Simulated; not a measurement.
# Vibrational modes of GaAs

GaAs in the hexagonal space group P6₃mc. The arrows show how the atoms move in two of the vibrations at the zone centre; half a period later all arrows turn round. Modes computed with LDA by linear response (a plane-wave cutoff of 420 eV and 9 × 9 × 6 k-points), at the computed lattice constants.

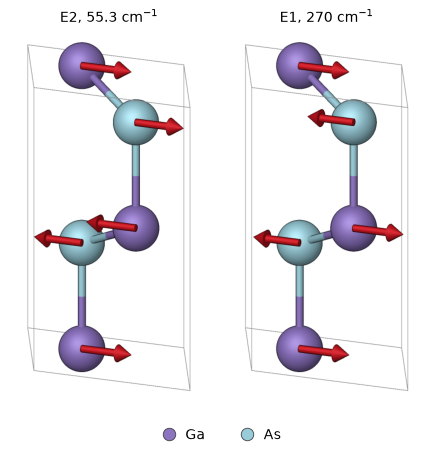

- The E2 mode at 55.3 cm⁻¹ is twofold, so the motion can also point elsewhere; in it Ga has 50 % of the kinetic energy. It absorbs no infrared light.
- The E1 mode at 270 cm⁻¹ is twofold, so the motion can also point elsewhere; in it Ga has 52 % of the kinetic energy. It absorbs infrared light.
- For polar vibrations these are the transverse frequencies; the longitudinal partner, which the crystal's own electric field lifts, lies higher.

Measured cost: 3.4 min on 4 threads of Arm Neoverse V2, shared host (DFPT phonons, LDA, GaAs, 4 atoms, k-mesh 9×9×6, cutoff 420 eV).
